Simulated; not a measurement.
# How the smearing shapes the phonons of In2Au (Fm-3m)

Wanted: frequencies of In2Au (Fm-3m) solved wavevector by wavevector at several smearings.

Calculated with an electronic-structure code; DFT PBEsol, scalar-relativistic, plane waves, PAW; PAW set soft_1.

### Step 1. The structure

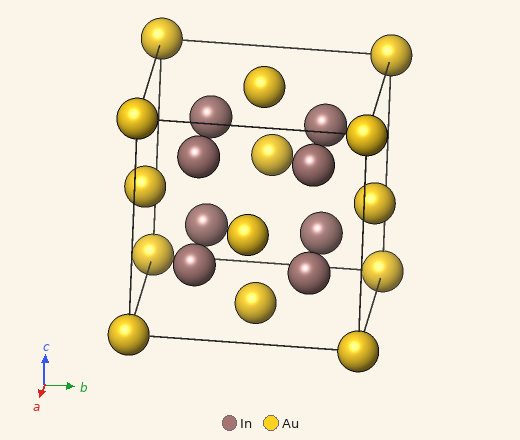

The starting structure, seen slightly off an axis (indium brown, gold yellow). This picture shows the conventional cell, with its axes. Some periodic images of atoms are drawn too.

### Step 2. Relaxation

Lattice constant and positions set the bands and the force constants, so the cell is relaxed first.

File input.yaml:

```yaml
crystal:
  lattice:
    - [0.0, 3.251, 3.251]
    - [3.251, 0.0, 3.251]
    - [3.251, 3.251, 0.0]
  atoms:
    - { symbol: In, position: [0.25, 0.25, 0.25] }
    - { symbol: In, position: [0.75, 0.75, 0.75] }
    - { symbol: Au, position: [0.0, 0.0, 0.0] }
kpoints:
  mp_grid: { grid: [8, 8, 8] }
hamiltonian:
  xc: pbesol
  pseudopotentials: { kind: paw, paw: { folder: soft_1 }, xc_functional: pbe }
scf:
  occupations: { method: gaussian, width: 0.1 }
output:
  forces: true
  stress: true
  eigenvalues: true
  write_density: true
  write_potential: true
  elf: true
  volumetric_format: npy
relax:
  adjacent_minimum: "off"
  f_tol: 0.005
  max_steps: 80
  cell: { stress_tol: 0.05 }
```

Launch:

```bash
$ dft run input.yaml --threads 4 --pin off --max-ram 12288MiB --backend cpu --events-out ev --progress --plain --runs-dir out
```

Numbers of over 12 decimals in the logs are rounded to 6 here.

Output:

```text
[the first part of the log is left out]
  E_paw        = -17863.731533  (= ΣΔE_a)
  E_vpaw       = -948.922976  (= ΣTr[D̂ρ^β])
  E_aug_tail   = 0.001850  (compensation charges beyond the density's cutoff)
  E_ewald      = -4807.665874
  E_core_change = 0.781334  (= ΣΔE_core)
  E_smearing   = -0.001825  (= −TS)
  E_closure    = -0.000000  (closes the sum)
  Σ components = -24060.550992   (vs F -24060.550992, Δ=0.00e0)
--- Forces (eV/Å), atoms counted from 1 ---
  atom   1  In     0.00000000     0.00000000     0.00000000
  atom   2  In    -0.00000000    -0.00000000    -0.00000000
  atom   3  Au     0.00000000    -0.00000000    -0.00000000
  max |Σ_I F_I| component: 2.78e-17 eV/Å
--- Stress (GPa, compression-positive) ---
        0.001725       0.000000       0.000000
        0.000000       0.001725       0.000000
        0.000000       0.000000       0.001725
  P = ⅓ Tr σ = 0.0017 GPa (0.017 kbar)
--- Band table (eV; the first three rows and the last of 29) ---
  k-point 0: bands = ["-93.9415", "-45.2255", "-45.2255", "-45.2255", "-2.2481", "-2.2481", "-2.1002", "-2.1002", "-2.1002", "-1.8315", "-1.8315", "-1.8315", "-1.6371", "-1.6371", "2.6413", "7.0000", "7.0000", "7.0000", "7.8512", "7.8512", "12.7695", "15.6167", "15.6167", "15.6167", "16.2694", "16.2694", "16.2694"]
  k-point 1: bands = ["-93.9415", "-45.2255", "-45.2255", "-45.2255", "-2.2255", "-2.2255", "-2.1001", "-2.0894", "-2.0894", "-1.8408", "-1.8408", "-1.8356", "-1.6621", "-1.6621", "2.8264", "6.8740", "7.0502", "7.0502", "7.8321", "7.8321", "12.3677", "14.0693", "14.9497", "14.9497", "16.3435", "16.7173", "16.7173"]
  k-point 2: bands = ["-93.9415", "-45.2256", "-45.2255", "-45.2255", "-2.1614", "-2.1614", "-2.0896", "-2.0589", "-2.0589", "-1.8678", "-1.8678", "-1.8572", "-1.7315", "-1.7315", "3.3632", "6.5932", "7.1617", "7.1617", "7.8035", "7.8035", "10.5578", "13.8630", "14.1696", "14.1696", "16.1295", "16.5904", "16.5904"]
  k-point 28: bands = ["-93.9415", "-45.2256", "-45.2256", "-45.2255", "-2.1080", "-2.1080", "-2.0963", "-2.0359", "-1.9490", "-1.9490", "-1.9083", "-1.8567", "-1.7989", "-1.7989", "6.1783", "6.1783", "7.1126", "7.2656", "7.6859", "8.0605", "8.6854", "8.6854", "10.4573", "16.1471", "16.1471", "17.5516", "18.2831"]
--- Relaxed structure (4 steps of the walk, 4 accepted, 1 SCFs on fresh bases) ---
  F+E_penalty+E_count = -24060.55099198 eV   max|allowed force component| = 1.226e-16 eV/Å   (the final SCF, on the basis selected at the relaxed cell)
  cell:  # Å, volume = 69.8543 Å³
    - [0, 3.268795, 3.268795]
    - [3.268795, 0, 3.268795]
    - [3.268795, 3.268795, 0]
  atoms:
    - { symbol: In, position: [0.25, 0.25, 0.25] }
    - { symbol: In, position: [0.750000, 0.750000, 0.750000] }
    - { symbol: Au, position: [0, 0, 0] }
```

The job ended after 5.4 s (4 threads of Arm Neoverse V1, shared host; peak memory 0.4 GiB).

The steps of the relaxation:

| step | energy less that of the first step (eV) | largest force component (eV/Å) | pressure (GPa) | volume (Å³) |
| --- | --- | --- | --- | --- |
| 1 | 0.0000 | 0.0000 | 1.28 | 68.72 |
| 2 | -0.0008 | 0.0000 | -1.00 | 70.87 |
| 3 | -0.0042 | 0.0000 | -0.06 | 69.91 |
| 4 | -0.0042 | 0.0000 | 0.00 | 69.85 |
| 5 | -0.0044 | 0.0000 | 0.00 | 69.85 |

The log counts 1 steps on a newly chosen plane-wave basis, not all of them marked here; energy and pressure can jump at such steps.

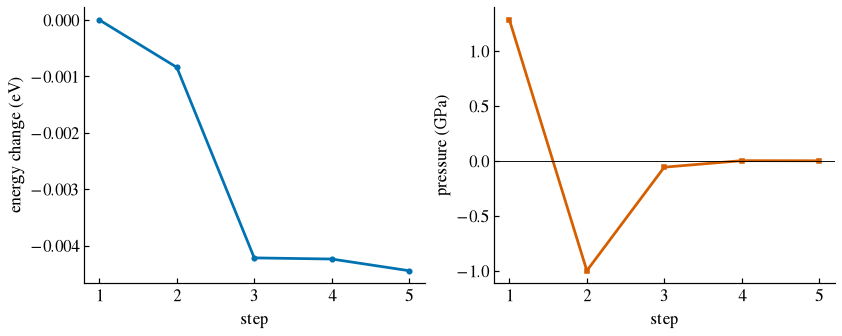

Energy and pressure along the relaxation.

| conventional cell, symmetrised | before | after | change |
| --- | --- | --- | --- |
| a (Å) | 6.502 | 6.538 | +0.5 % |
| b (Å) | 6.502 | 6.538 | +0.5 % |
| c (Å) | 6.502 | 6.538 | +0.5 % |
| volume (Å³/atom) | 22.91 | 23.28 | +1.7 % |

Final coordinates:

```xyz
3
Lattice="0.0000 3.2688 3.2688 3.2688 0.0000 3.2688 3.2688 3.2688 0.0000" Properties=species:S:1:pos:R:3 pbc="T T T"
In    1.6344    1.6344    1.6344
In    4.9032    4.9032    4.9032
Au    0.0000    0.0000    0.0000
```

This step gave:

```
pressure          : 0.001725 GPa
volume per atom   : 23.28 Å³/atom
metallic on mesh  : yes
gap on the k-mesh : 0 eV
```

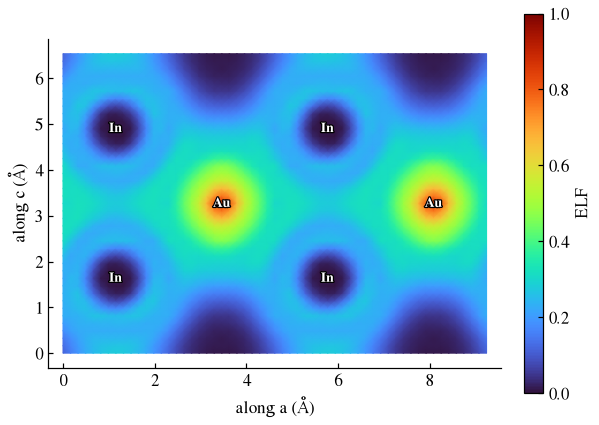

ELF in the ac plane of a cell with a along [110], b along [-110] and c along [001] of the cube at fractional y = 0.000, with atoms of In and Au within 0.2 Å of it. It is the smooth field of the valence electrons, not physical close to the nuclei. The map starts off the cell's origin, so that atoms lie inside it.

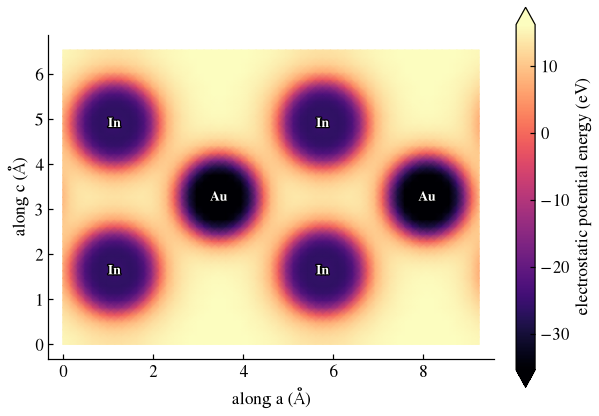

Electrostatic potential energy in the ac plane of a cell with a along [110], b along [-110] and c along [001] of the cube at fractional y = 0.000, with atoms of In and Au within 0.2 Å of it. With pseudopotentials it is smooth inside the atoms' cores, unlike the true potential. The map starts off the cell's origin, so that atoms lie inside it.

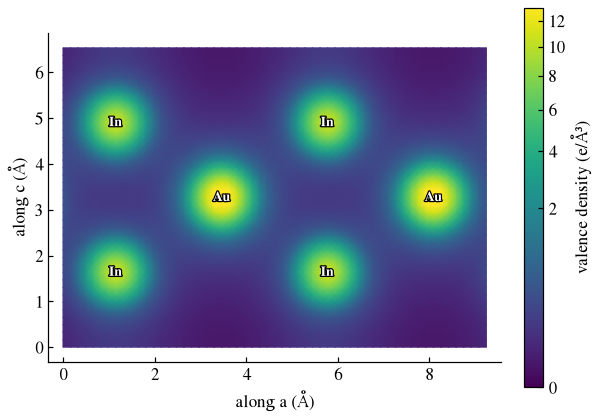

Valence density in the ac plane of a cell with a along [110], b along [-110] and c along [001] of the cube at fractional y = 0.000, with atoms of In and Au within 0.2 Å of it. It is the smooth field of the valence electrons, not physical close to the nuclei. The map starts off the cell's origin, so that atoms lie inside it. The colour scale is stretched toward low values.

The largest force is now zero by symmetry and the largest stress component 0.0017 GPa, small enough for phonons.

### Step 3. Wavevectors along a line: Fermi–Dirac smearing of 0.1 eV

Each wavevector is solved by itself, so no interpolation smooths a dip of the branch.

File input.yaml:

```yaml
crystal:
  lattice:
    - [0.0, 3.2687947237, 3.2687947237]
    - [3.2687947237, 0.0, 3.2687947237]
    - [3.2687947237, 3.2687947237, 0.0]
  atoms:
    - { symbol: In, position: [0.25, 0.25, 0.25] }
    - { symbol: In, position: [0.75, 0.75, 0.75] }
    - { symbol: Au, position: [0.0, 0.0, 0.0] }
kpoints:
  mp_grid: { grid: [12, 12, 12] }
hamiltonian:
  xc: pbesol
  pseudopotentials: { kind: paw, paw: { folder: soft_1 }, xc_functional: pbe }
scf:
  occupations: { method: fermi_dirac, width: 0.1 }
output:
  eigenvalues: true
phonons:
  method: dfpt
  qpoints:
    - [0, 0, 0]
    - [0.083333333, 0.0, 0.083333333]
    - [0.166666667, 0.0, 0.166666667]
    - [0.25, 0.0, 0.25]
    - [0.333333333, 0.0, 0.333333333]
    - [0.416666667, 0.0, 0.416666667]
    - [0.5, 0.0, 0.5]
```

Output:

```text
The run solves and reports these wavevectors of phonons.qpoints, in the list's order, at another value: [0.083333333, 0.0, 0.083333333] as [0.083333, 0.0, 0.083333], [0.166666667, 0.0, 0.166666667] as [0.166667, 0.0, 0.166667], [0.333333333, 0.0, 0.333333333] as [0.333333, 0.0, 0.333333], [0.416666667, 0.0, 0.416666667] as [0.416667, 0.0, 0.416667].
[...]
Crystal: 3 atoms, lattice volume = 69.854 Å³
Basis set: ecut = 420 eV, 1363 PW (Γ), exchange–correlation on 64×64×64 points (8 copies of the dense FFT grid, shifted against one another)
Bands: 27, of which v1, the nominal top of the filled ones, is band 23 counted from 1 (22 counted from 0)
Symmetry: 48 space group operations
k-points: 72 of 1728
[...]
SCF iter   1: F=—  HF=-24065.738040 eV  |F-HF|=—  |Δ(HF+E_count)|=         —  Δρ=1.55e-1  dr2=2.74e1  ethr=3.10e-3  ⟨swp⟩=6.0  Hψ=7822  notcnv=0
[...]
SCF iter  12: F=-24060.552151 eV  HF=-24060.552151 eV  |F-HF|=3.64e-12  |Δ(HF+E_count)|=  8.00e-11  Δρ=5.98e-8  dr2=2.85e-12  ethr=1.00e-12  ⟨swp⟩=5.6  Hψ=8606  notcnv=0
SCF 1 converged in 12 iterations: F = -24060.552151 eV  dr2 = 2.85e-12
[...]
NSCF: frozen V_eff on 72 k-points
WARN: eigensolver did not converge in 2 slots of this pass, the one above among them; of largest residual over every band (k=8): 1 band(s) unlocked (lowest unlocked band 26, counted from 0; max residual 1.56e-4 eV among the unlocked bands, 1.56e-4 eV over every band); of lowest unlocked band (k=8): band 26
[...]
DFPT response loops at q = (0, 0, 0) (fractional): preconditioner auto → Kerker (q_TF=auto, 2.535 Å⁻¹) (partly filled bands, converged f_vac=0.042); β = 1.00, the filter's whole step (`scf.mixing.beta` (0.50) is not read by the response loops under this deck's `scf.mixing.preconditioner`; to damp them name `kerker` or `kerker_dos`, under which they read `scf.mixing.beta`, and type it under 1.00, their step now; both keys bind the ground state too); Broyden in place of MSR1
[...]
SCF converged after 12 iterations
Free energy (F): -24060.552151 eV
[...]
Internal energy: -24060.514803 eV  (E = F + TS)
E sigma→0 (E₀):  -24060.533477 eV
Entropy (-TS):   -0.037348 eV (-12.449 meV/atom)
Fermi energy:    12.594384 eV
[...]
--- Band table (eV; the first three rows and the last of 72) ---
  k-point 0: bands = [... 19 lower, 7.8442, 12.7718, 15.6162, 15.6162, 15.6162, 16.2685, 16.2685, 16.2685]
  k-point 1: bands = [... 19 lower, 7.8351, 12.6467, 14.5398, 15.2298, 15.2298, 16.2676, 16.5790, 16.5790]
  k-point 2: bands = [... 19 lower, 7.8137, 11.8624, 13.8610, 14.6726, 14.6726, 16.3738, 16.7483, 16.7483]
  k-point 71: bands = [... 19 lower, 8.0550, 8.6823, 8.6823, 10.4560, 16.1475, 16.1475, 17.5511, 18.2833]
--- Phonons (Γ-DFPT): 2 representative perturbations + reference (Σ response iterations 6) ---
  ASR residual: 1.847e-4 → 0.000e0 eV/Å²; symmetrization residual: 9.627e-6 eV/Å²
  ASR residual per site (eV/Å²): 1.18e-5 1.18e-5 1.85e-4
  Γ frequencies (cm⁻¹): 0.00 0.00 0.00 116.35 116.35 116.35 120.74 120.74 120.74
  non-analytic LO–TO correction: not included (Born effective charges unavailable; polar crystals: no LO–TO splitting at Γ)
--- Phonons (arbitrary-q DFPT): 7 explicit q-points ---
  q = [0, 0, 0] (of the zone-centre solve; hermiticity 3.39e-6, symmetrization 3.75e-12): -0.00 0.00 0.00 116.35 116.35 116.35 120.74 120.74 120.74
  q = [0.083333, 0, 0.083333] (4 solved perturbations in 1608 linear systems a pass and spin channel, the states on 510 of 1728 k-point pairs; hermiticity 3.19e-6, symmetrization 6.12e-11): 12.73 12.73 24.91 110.65 110.65 111.81 120.98 125.64 125.64
[...]
sum rule: each row above includes the acoustic sum rule's correction from the zone centre's row sums; it moved no ω² by more than (0.51 cm⁻¹)²
```

It took 8.5 min on 4 threads; peak memory 2.5 GiB; 33 min of CPU time.

In the SCF lines HF is the Harris–Foulkes energy and dr2 the Hartree energy of the density residual, in eV; the loop may stop once dr2 is under the threshold and the program's other checks hold. Hψ counts applications of the Hamiltonian.

Each wavevector solved by linear response. Frequency against |q| along the line:

| \|q\| along the line (Å⁻¹) | mode 1 = mode 2 (cm⁻¹) | mode 3 (cm⁻¹) | mode 4 (cm⁻¹) | mode 5 (cm⁻¹) | mode 6 (cm⁻¹) | mode 7 (cm⁻¹) | mode 8 = mode 9 (cm⁻¹) |
| --- | --- | --- | --- | --- | --- | --- | --- |
| 0.000 | 0 | 0 | 116 | 116 | 116 | 121 | 121 |
| 0.160 | 12.7 | 24.9 | 111 | 111 | 112 | 121 | 126 |
| 0.320 | 23.9 | 49.8 | 103 | 103 | 106 | 124 | 132 |
| 0.480 | 33.3 | 69.9 | 95.6 | 95.6 | 98.8 | 129 | 139 |
| 0.641 | 42.2 | 82.7 | 87.5 | 87.5 | 89.3 | 133 | 143 |
| 0.801 | 50.4 | 80.2 | 80.2 | 80.5 | 89.1 | 136 | 147 |
| 0.961 | 54.2 | 76.8 | 76.9 | 76.9 | 90.3 | 136 | 148 |

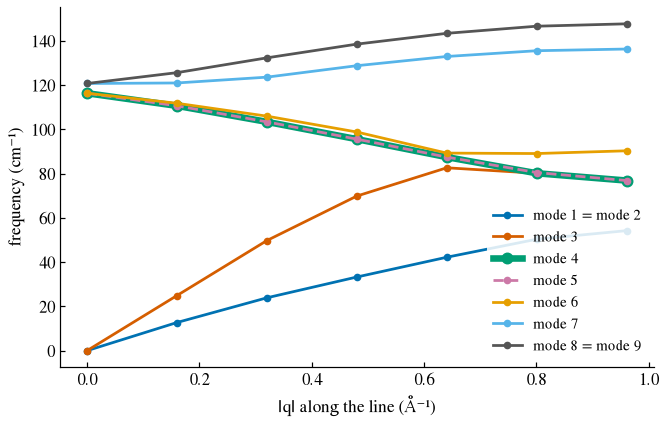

Frequency against |q| along the line.

### Step 4. Phonons along a line: Fermi–Dirac smearing of 0.25 eV

Each wavevector is solved by itself, so no interpolation smooths a dip of the branch.

Changes to input.yaml since step 3:

```diff
@@ -15,3 +15,3 @@
 scf:
-  occupations: { method: fermi_dirac, width: 0.1 }
+  occupations: { method: fermi_dirac, width: 0.25 }
 output:
```

Wider smearing eases the sum over k-points of a metal but moves the result away from its zero-temperature value.

Output:

```text
band count auto-derived: 29 (N_el = 45.0; filled up to band 23; 27 by the electrons, moments and atoms)
[...]
Crystal: 3 atoms, lattice volume = 69.854 Å³
Basis set: ecut = 420 eV, 1363 PW (Γ), exchange–correlation on 64×64×64 points (8 copies of the dense FFT grid, shifted against one another)
Bands: 29, of which v1, the nominal top of the filled ones, is band 23 counted from 1 (22 counted from 0)
Symmetry: 48 space group operations
k-points: 72 of 1728
[...]
SCF iter   1: F=—  HF=-24065.845354 eV  |F-HF|=—  |Δ(HF+E_count)|=         —  Δρ=1.56e-1  dr2=2.77e1  ethr=3.10e-3  ⟨swp⟩=5.7  Hψ=8330  notcnv=0
[...]
SCF iter  12: F=-24060.643006 eV  HF=-24060.643006 eV  |F-HF|=3.64e-12  |Δ(HF+E_count)|=  8.00e-11  Δρ=4.75e-8  dr2=1.52e-12  ethr=1.00e-12  ⟨swp⟩=5.4  Hψ=8498  notcnv=0
SCF 1 converged in 12 iterations: F = -24060.643006 eV  dr2 = 1.52e-12
[...]
WARN: eigensolver did not converge (k=42): 1 band(s) unlocked after 20 sweeps at ethr=1.90e-12 eV (storage-precision floor; scheduled 1.00e-12 eV) (lowest unlocked band 28, counted from 0; max residual 6.16e-5 eV among the unlocked bands, 6.16e-5 eV over every band; other slots of this pass that fall short are told together in one closing line; warning suppressed until the next SCF loop or pass starts)
[...]
SCF converged after 12 iterations
Free energy (F): -24060.643006 eV
[...]
Internal energy: -24060.431463 eV  (E = F + TS)
E sigma→0 (E₀):  -24060.537235 eV
Entropy (-TS):   -0.211543 eV (-70.514 meV/atom)
Fermi energy:    12.604977 eV
[...]
--- Band table (eV; the first three rows and the last of 72) ---
  k-point 0: bands = [... 19 lower, 7.8432, 12.7730, 15.6167, 15.6167, 15.6167, 16.2683, 16.2683, 16.2683, ... 2 higher]
  k-point 1: bands = [... 19 lower, 7.8341, 12.6477, 14.5399, 15.2301, 15.2301, 16.2676, 16.5790, 16.5790, ... 2 higher]
  k-point 2: bands = [... 19 lower, 7.8127, 11.8629, 13.8614, 14.6728, 14.6728, 16.3741, 16.7486, 16.7486, ... 2 higher]
  k-point 71: bands = [... 19 lower, 8.0541, 8.6822, 8.6822, 10.4559, 16.1480, 16.1480, 17.5512, 18.2833, ... 2 higher]
[...]
ASR residual: 4.123e-4 → 0.000e0 eV/Å²; symmetrization residual: 1.164e-5 eV/Å²
  ASR residual per site (eV/Å²): 1.51e-5 1.51e-5 4.12e-4
  Γ frequencies (cm⁻¹): 0.00 0.00 0.00 117.29 117.29 117.29 120.56 120.56 120.56
[...]
--- Phonons (arbitrary-q DFPT): 7 explicit q-points ---
[...]
```

Elapsed: 8.9 min, on 4 threads; peak memory 2.6 GiB; 35 min of CPU time.

Each wavevector solved by linear response. Table of frequency by |q| along the line:

| \|q\| along the line (Å⁻¹) | mode 1 = mode 2 (cm⁻¹) | mode 3 (cm⁻¹) | mode 4 (cm⁻¹) | mode 5 (cm⁻¹) | mode 6 (cm⁻¹) | mode 7 (cm⁻¹) | mode 8 = mode 9 (cm⁻¹) |
| --- | --- | --- | --- | --- | --- | --- | --- |
| 0.000 | 0 | 0 | 117 | 117 | 117 | 121 | 121 |
| 0.160 | 12.8 | 25.6 | 111 | 111 | 114 | 121 | 126 |
| 0.320 | 23.9 | 49.6 | 104 | 104 | 107 | 124 | 133 |
| 0.480 | 33.4 | 69.5 | 95.7 | 95.7 | 99.1 | 129 | 139 |
| 0.641 | 42.2 | 83.0 | 87.6 | 87.6 | 89.6 | 134 | 144 |
| 0.801 | 49.9 | 80.4 | 80.4 | 80.6 | 90.0 | 138 | 147 |
| 0.961 | 53.5 | 76.8 | 77.1 | 77.1 | 91.9 | 139 | 148 |

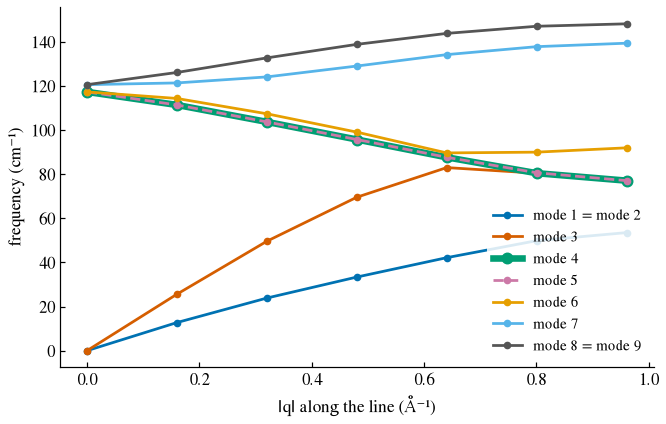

Frequency against |q| along the line.

Against step 3 (now smearing width 0.25 eV), the free energy moves by -30.3 meV an atom.

(Part 1 of 2 ends here.)

[Logs are printed without paths, hosts, clocks, repeated set-up lines and the standing remarks that a program may print on its own settings, such as how far it seeks lower states.]

[Hosts, paths, dates, database ids (printed as entryN), source tags and the programs' standing remarks are cut or masked in the printed files.]
